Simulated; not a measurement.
Geometry relaxation of SnPH₆Br

System: SnPH₆Br.
Method: RKS PBE0-D4/def2-SVP.

The input holds or restrains some coordinates. Figures and captions count atoms from 1; the log counts them from 0 in places.

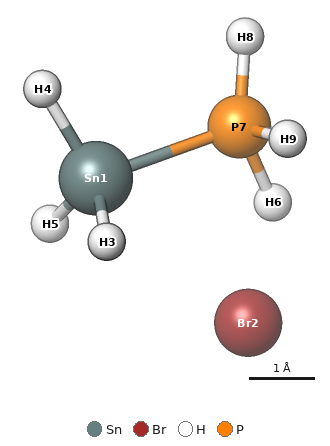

Figure 1. The starting structure (ball-and-stick view, seen at a tilt; atoms are numbered from 1 in the order of the input). Sticks mark near contacts.

## Input file
```yaml
crystal:
  periodic: [false, false, false]
  atoms:
    - {symbol: Sn, position_ang: [-0.796100, 0.026400, -1.034800]}
    - {symbol: Br, position_ang: [2.610300, 0.018300, -0.590000]}
    - {symbol: H, position_ang: [-0.334400, -1.399600, -1.738600]}
    - {symbol: H, position_ang: [-2.458100, 0.047600, -0.808900]}
    - {symbol: H, position_ang: [-0.318600, 1.383000, -1.848700]}
    - {symbol: H, position_ang: [1.558200, 0.551700, 0.978300]}
    - {symbol: P, position_ang: [0.158900, 0.188100, 1.261900]}
    - {symbol: H, position_ang: [-0.844300, 0.319400, 2.239400]}
    - {symbol: H, position_ang: [0.424100, -1.135000, 1.541300]}
basis:
  gaussian: {orbitals: def2-SVP}
hamiltonian: {xc: pbe0, dispersion: d4}
relax: {f_tol: 0.04, max_steps: 150, escape_saddle: false, constraints: [{distance: [0, 6]}, {distance: [1, 5]}, {distance: [0, 1]}, {distance: [5, 6]}]}
```

Launch command:
```bash
dft run in.yaml --threads 8 --pin off --events-out ev --progress --plain --max-ram 19148MiB
```

## What the program printed
```
Functional definition: PBE0
  name "PBE0"
  cite "Adamo & Barone, J. Chem. Phys. 110, 6158 (1999) doi:10.1063/1.478522"
  cite "Perdew, Burke & Ernzerhof, Phys. Rev. Lett. 77, 3865 (1996) doi:10.1103/PhysRevLett.77.3865"
  parent pbe
  parameter a = 0.25
  parameter kappa = 0.804
  parameter beta = 0.06672455060314922
  exchange = (1 - a)*pbe_x(kappa = kappa, mu = beta*pi^2/3) + a*exact_x
  correlation = pbe_c(beta = beta)
1200 factors; integrals over basis functions are off by at most 3.9e-4 eV
mean field evaluation 1: about -85238.8742 eV, gradient 1.6e1 eV
mean field evaluation 2: about -85237.8683 eV, gradient 2.4e1 eV
mean field evaluation 4: about -85239.8469 eV, gradient 9.2e-1 eV
mean field evaluation 8: about -85239.8621 eV, gradient 1.2e-2 eV
mean field -85239.86210146 eV, -3132.5071545748 hartree, gradient 1.8e-5 eV, S^2 0.000000; 0 other end points of the search recorded, 0 dependent functions left out
the calculation of the forces begins
reference -85239.86213218 eV, -3132.5071557037 hartree; 39, 39 occupied and 67, 67 virtual orbitals, 1200 factors
relax step   1: F+E_penalty+E_count = -85240.06749501 eV  Δ(F+E_penalty+E_count) = +0.000e0 eV  max|allowed force component| = 9.091e-1 eV/Å  Δτ_max = 0.0000 Å  (24 SCF iters, accepted)
  distance Sn 0 - P 6 held at 2.492590 Å   reaction = +1.3610e-2 eV/Å
  distance Br 1 - H 5 held at 1.962395 Å   reaction = +3.8837e-1 eV/Å
  distance Sn 0 - Br 1 held at 3.435327 Å   reaction = +5.1122e-2 eV/Å
  distance H 5 - P 6 held at 1.473321 Å   reaction = -9.3095e-1 eV/Å
these checks for a lower state are left out or cut short: starts, cluster_reference, orbital_swaps, neighbouring_geometries, increment
1200 factors; integrals over basis functions are off by at most 4.0e-4 eV
mean field evaluation 16: about -85239.9785 eV, gradient 1.3e-1 eV
mean field -85239.99121753 eV, -3132.5118995030 hartree, gradient 1.6e-5 eV, S^2 0.000000; 0 other end points of the search recorded, 0 dependent functions left out
the calculation of the forces begins
reference -85239.99124840 eV, -3132.5119006376 hartree; 39, 39 occupied and 67, 67 virtual orbitals, 1200 factors
relax step   2: F+E_penalty+E_count = -85240.19561511 eV  Δ(F+E_penalty+E_count) = -1.281e-1 eV  max|allowed force component| = 2.827e-1 eV/Å  Δτ_max = 0.1101 Å  (28 SCF iters, accepted)
  distance Sn 0 - P 6 held at 2.492590 Å   reaction = -5.3724e-1 eV/Å
  distance Br 1 - H 5 held at 1.962395 Å   reaction = +1.3560e-1 eV/Å
  distance Sn 0 - Br 1 held at 3.435327 Å   reaction = +6.4248e-3 eV/Å
  distance H 5 - P 6 held at 1.473321 Å   reaction = -8.7815e-1 eV/Å
these checks for a lower state are left out or cut short: starts, cluster_reference, orbital_swaps, neighbouring_geometries, increment
1200 factors; integrals over basis functions are off by at most 4.0e-4 eV
mean field -85240.01302609 eV, -3132.5127009526 hartree, gradient 8.2e-5 eV, S^2 0.000000; 0 other end points of the search recorded, 0 dependent functions left out
the calculation of the forces begins
reference -85240.01305703 eV, -3132.5127020897 hartree; 39, 39 occupied and 67, 67 virtual orbitals, 1200 factors
relax step   3: F+E_penalty+E_count = -85240.21776549 eV  Δ(F+E_penalty+E_count) = -2.215e-2 eV  max|allowed force component| = 1.071e-1 eV/Å  Δτ_max = 0.0699 Å  (24 SCF iters, accepted)
  distance Sn 0 - P 6 held at 2.492590 Å   reaction = -5.2735e-1 eV/Å
  distance Br 1 - H 5 held at 1.962395 Å   reaction = +5.9112e-2 eV/Å
  distance Sn 0 - Br 1 held at 3.435327 Å   reaction = +3.2498e-3 eV/Å
  distance H 5 - P 6 held at 1.473321 Å   reaction = -8.5491e-1 eV/Å
these checks for a lower state are left out or cut short: starts, cluster_reference, orbital_swaps, neighbouring_geometries, increment
1200 factors; integrals over basis functions are off by at most 3.9e-4 eV
mean field -85240.01859772 eV, -3132.5129057063 hartree, gradient 7.9e-5 eV, S^2 0.000000; 0 other end points of the search recorded, 0 dependent functions left out
the calculation of the forces begins
reference -85240.01862868 eV, -3132.5129068443 hartree; 39, 39 occupied and 67, 67 virtual orbitals, 1200 factors
relax step   4: F+E_penalty+E_count = -85240.22300152 eV  Δ(F+E_penalty+E_count) = -5.236e-3 eV  max|allowed force component| = 5.306e-2 eV/Å  Δτ_max = 0.0283 Å  (24 SCF iters, accepted)
  distance Sn 0 - P 6 held at 2.492590 Å   reaction = -5.1395e-1 eV/Å
  distance Br 1 - H 5 held at 1.962395 Å   reaction = +9.2292e-2 eV/Å
  distance Sn 0 - Br 1 held at 3.435327 Å   reaction = +2.2152e-2 eV/Å
  distance H 5 - P 6 held at 1.473321 Å   reaction = -8.3212e-1 eV/Å
these checks for a lower state are left out or cut short: starts, cluster_reference, orbital_swaps, neighbouring_geometries, increment
1200 factors; integrals over basis functions are off by at most 3.9e-4 eV
mean field evaluation 32: about -85239.9867 eV, gradient 2.2e0 eV
mean field -85240.01800017 eV, -3132.5128837468 hartree, gradient 8.1e-5 eV, S^2 0.000000; 0 other end points of the search recorded, 0 dependent functions left out
the calculation of the forces begins
reference -85240.01803125 eV, -3132.5128848891 hartree; 39, 39 occupied and 67, 67 virtual orbitals, 1200 factors
relax step   5: F+E_penalty+E_count = -85240.22205661 eV  Δ(F+E_penalty+E_count) = +9.449e-4 eV  max|allowed force component| = 1.308e-1 eV/Å  Δτ_max = 0.0762 Å  (25 SCF iters, rejected (line search))
  distance Sn 0 - P 6 held at 2.492590 Å   reaction = -5.0529e-1 eV/Å
  distance Br 1 - H 5 held at 1.962395 Å   reaction = +8.6109e-2 eV/Å
  distance Sn 0 - Br 1 held at 3.435327 Å   reaction = +1.2055e-2 eV/Å
  distance H 5 - P 6 held at 1.473321 Å   reaction = -6.4900e-1 eV/Å
these checks for a lower state are left out or cut short: starts, cluster_reference, orbital_swaps, neighbouring_geometries, increment
1200 factors; integrals over basis functions are off by at most 3.9e-4 eV
mean field -85240.02087363 eV, -3132.5129893444 hartree, gradient 7.9e-5 eV, S^2 0.000000; 0 other end points of the search recorded, 0 dependent functions left out
the calculation of the forces begins
reference -85240.02090466 eV, -3132.5129904850 hartree; 39, 39 occupied and 67, 67 virtual orbitals, 1200 factors
relax step   6: F+E_penalty+E_count = -85240.22511751 eV  Δ(F+E_penalty+E_count) = -2.116e-3 eV  max|allowed force component| = 2.321e-2 eV/Å  Δτ_max = 0.0381 Å  (24 SCF iters, accepted)
```

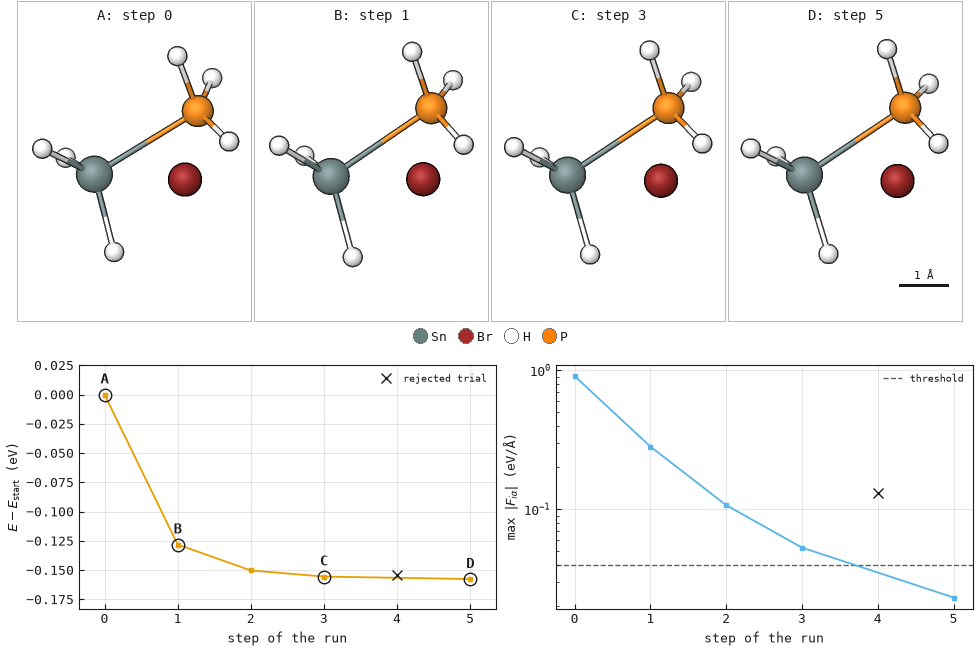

Figure 2. Frames of the restrained relaxation (ball-and-stick view, seen at a tilt) above the curves, on which the letters mark them (the first geometry is step 0 here and step 1 in the log).

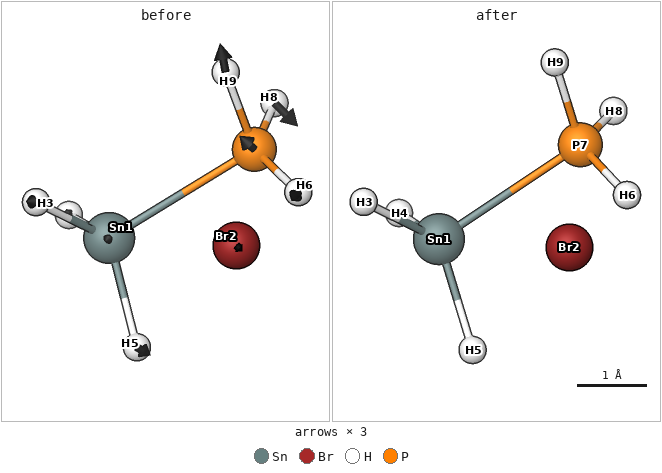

Figure 3. Before (left) and after (right) the restrained relaxation, at one scale (ball-and-stick view, seen at a tilt). The black arrows give the displacements, magnified 3 times. The atom that moves furthest after the best rigid fit is H8 (0.16 Å). By element the largest moves are H 0.16 Å, P 0.11 Å, Br 0.04 Å, Sn 0.04 Å. Among the contacts that change: Sn1–H4 1.677 → 1.725 Å, Sn1–H5 1.653 → 1.695 Å, Sn1–H3 1.656 → 1.695 Å, P7–H9 1.378 → 1.412 Å. Among the angles that change: H6–P7–H8 142.0° → 131.0°, H6–P7–H9 95.3° → 102.6°, H8–P7–H9 94.9° → 100.9°. After 5 geometry steps the energy has fallen by 0.158 eV. Largest force component: 0.91 eV/Å at the start, 0.023 eV/Å at the end. The line search rejected the trial step at point 4 (counted from 0) and went back. (Atoms are counted from 1 in the order of the input.)

```
  distance Sn 0 - P 6 held at 2.492590 Å   reaction = -4.9057e-1 eV/Å
  distance Br 1 - H 5 held at 1.962395 Å   reaction = +1.0255e-1 eV/Å
  distance Sn 0 - Br 1 held at 3.435327 Å   reaction = +1.9988e-2 eV/Å
  distance H 5 - P 6 held at 1.473321 Å   reaction = -8.0686e-1 eV/Å
1200 factors; integrals over basis functions are off by at most 3.9e-4 eV
mean field -85240.02087363 eV, -3132.5129893444 hartree, gradient 7.9e-5 eV, S^2 0.000000; 1 other end points of the search recorded, 0 dependent functions left out
the calculation of the forces begins
reference -85240.02090466 eV, -3132.5129904850 hartree; 39, 39 occupied and 67, 67 virtual orbitals, 1200 factors
Total energy: -85240.22514855 eV, -3132.5204963094 hartree
Atom 0 at    -0.779112     0.018147    -1.066343 Å, force    -0.162835    -0.026469    -0.456906 eV/Å
Atom 1 at     2.622191     0.059986    -0.585865 Å, force    -0.078796     0.028489     0.080581 eV/Å
Atom 2 at    -0.316896    -1.447326    -1.782510 Å, force     0.002076     0.002750    -0.004693 eV/Å
Atom 3 at    -2.482928     0.025699    -0.793898 Å, force    -0.000274     0.001215    -0.000648 eV/Å
Atom 4 at    -0.308388     1.461969    -1.819255 Å, force     0.000001     0.006296     0.004555 eV/Å
Atom 5 at     1.504482     0.583236     0.939891 Å, force     0.787707     0.236564    -0.246421 eV/Å
Atom 6 at     0.152879     0.082219     1.244563 Å, force    -0.572986    -0.257146     0.623111 eV/Å
Atom 7 at    -0.790581     0.473481     2.247313 Å, force     0.023211    -0.000697    -0.004308 eV/Å
Atom 8 at     0.398352    -1.257509     1.616005 Å, force     0.001895     0.008998     0.004730 eV/Å
Dipole moment:    -1.151398    -0.034459     0.525092 e Å
```

## Trajectory as extended XYZ (Å, eV, eV/Å), 6 frames, from step=1 to step=6
```
9
Properties=species:S:1:pos:R:3:forces:R:3 step=1 energy=-85240.06749
Sn   -0.7961    0.0264   -1.0348    0.1560   0.0406  -0.1160
Br    2.6103    0.0183   -0.5900   -0.1871   0.1042   0.3842
H    -0.3344   -1.3996   -1.7386    0.1845  -0.6029  -0.1871
H    -2.4581    0.0476   -0.8089   -0.6617   0.0083   0.1733
H    -0.3186    1.3830   -1.8487    0.1885   0.6318  -0.3159
H     1.5582    0.5517    0.9783    1.1750   0.4914  -0.5273
P     0.1589    0.1881    1.2619   -0.7318  -0.2438   0.0113
H    -0.8443    0.3194    2.2394   -0.3206   0.4797   0.4972
H     0.4241   -1.1350    1.5413    0.1971  -0.9091   0.0801
9
Properties=species:S:1:pos:R:3:forces:R:3 step=2 energy=-85240.19562
Sn   -0.7700    0.0478   -1.0760   -0.2803  -0.1611  -0.5130
Br    2.6276    0.0238   -0.5690   -0.1796   0.0917   0.1184
H    -0.2881   -1.4704   -1.7151   -0.1269   0.2827   0.0197
H    -2.4835    0.0539   -0.7438    0.2265   0.0147  -0.1521
H    -0.3040    1.4840   -1.8900   -0.0716  -0.2498   0.1631
H     1.4838    0.5975    0.9188    0.9088   0.2739  -0.1737
P     0.1368    0.0978    1.2452   -0.6731  -0.1223   0.6645
H    -0.8274    0.4056    2.2726    0.1807   0.0409  -0.1691
H     0.4250   -1.2401    1.5572    0.0155  -0.1708   0.0421
9
Properties=species:S:1:pos:R:3:forces:R:3 step=3 energy=-85240.21776
Sn   -0.7855    0.0194   -1.0607   -0.1686   0.0279  -0.5255
Br    2.6133    0.0592   -0.5630   -0.0126   0.0236   0.0490
H    -0.3343   -1.4678   -1.7523   -0.0149   0.0695   0.0261
H    -2.4970    0.0527   -0.8023    0.0812  -0.0136   0.0189
H    -0.3074    1.4474   -1.8499   -0.0107  -0.0568   0.0330
H     1.5235    0.6015    0.9762    0.7164   0.2451  -0.2757
P     0.1642    0.0994    1.2424   -0.6916  -0.2594   0.6589
H    -0.8009    0.4392    2.2529    0.1071  -0.0330  -0.0563
H     0.4241   -1.2512    1.5567   -0.0062  -0.0034   0.0715
9
Properties=species:S:1:pos:R:3:forces:R:3 step=4 energy=-85240.22300
Sn   -0.7806    0.0228   -1.0649   -0.1684  -0.0180  -0.4721
Br    2.6192    0.0660   -0.5735   -0.0734   0.0310   0.0785
H    -0.3321   -1.4587   -1.7577    0.0039   0.0029  -0.0053
H    -2.4849    0.0513   -0.7972    0.0007  -0.0033   0.0080
H    -0.3020    1.4459   -1.8519    0.0074   0.0073   0.0190
H     1.5069    0.5947    0.9543    0.7782   0.2565  -0.2521
P     0.1529    0.0919    1.2452   -0.5953  -0.2986   0.6527
H    -0.7972    0.4389    2.2620    0.0531   0.0120  -0.0441
H     0.4178   -1.2530    1.5837   -0.0063   0.0101   0.0153
9
Properties=species:S:1:pos:R:3:forces:R:3 step=5 energy=-85240.22206 accepted=F
Sn   -0.7802    0.0160   -1.0717   -0.1543  -0.0209  -0.4800
Br    2.6199    0.0835   -0.5857   -0.0342  -0.0011   0.0177
H    -0.3139   -1.4468   -1.7907    0.0016   0.0008   0.0022
H    -2.4840    0.0192   -0.8024   -0.0092   0.0001   0.0029
H    -0.3117    1.4612   -1.8230   -0.0010   0.0085   0.0172
H     1.4996    0.5695    0.9505    0.6997   0.2075  -0.2327
P     0.1463    0.0651    1.2418   -0.3949  -0.0815   0.5848
H    -0.7540    0.5014    2.2562   -0.1132  -0.0292   0.0506
H     0.3781   -1.2692    1.6250    0.0056  -0.0842   0.0372
9
Properties=species:S:1:pos:R:3:forces:R:3 step=6 energy=-85240.22512
Sn   -0.7791    0.0181   -1.0663   -0.1628  -0.0265  -0.4569
Br    2.6222    0.0600   -0.5859   -0.0788   0.0285   0.0806
H    -0.3169   -1.4473   -1.7825    0.0021   0.0027  -0.0047
H    -2.4829    0.0257   -0.7939   -0.0003   0.0012  -0.0006
H    -0.3084    1.4620   -1.8193    0.0000   0.0063   0.0046
H     1.5045    0.5832    0.9399    0.7877   0.2366  -0.2464
P     0.1529    0.0822    1.2446   -0.5730  -0.2571   0.6231
H    -0.7906    0.4735    2.2473    0.0232  -0.0007  -0.0043
H     0.3984   -1.2575    1.6160    0.0019   0.0090   0.0047
```

## Key numbers

- outcome: converged under the restraints of the input
- total energy: −85240.2251 eV
- mean-field energy: −85240.0209 eV
- dispersion energy: −0.2042 eV
- SCF solution under orbital rotations: stable
- largest force (length of the vector) at the end, held atoms and coordinates included: 0.885 eV/Å
- dipole moment: 6.08 D
- hardware: 8 threads of Intel Xeon, 31 GiB of memory available, shared host
- wall time: 8.5 s (CPU time 49 s)
- peak memory: 0.29 GiB
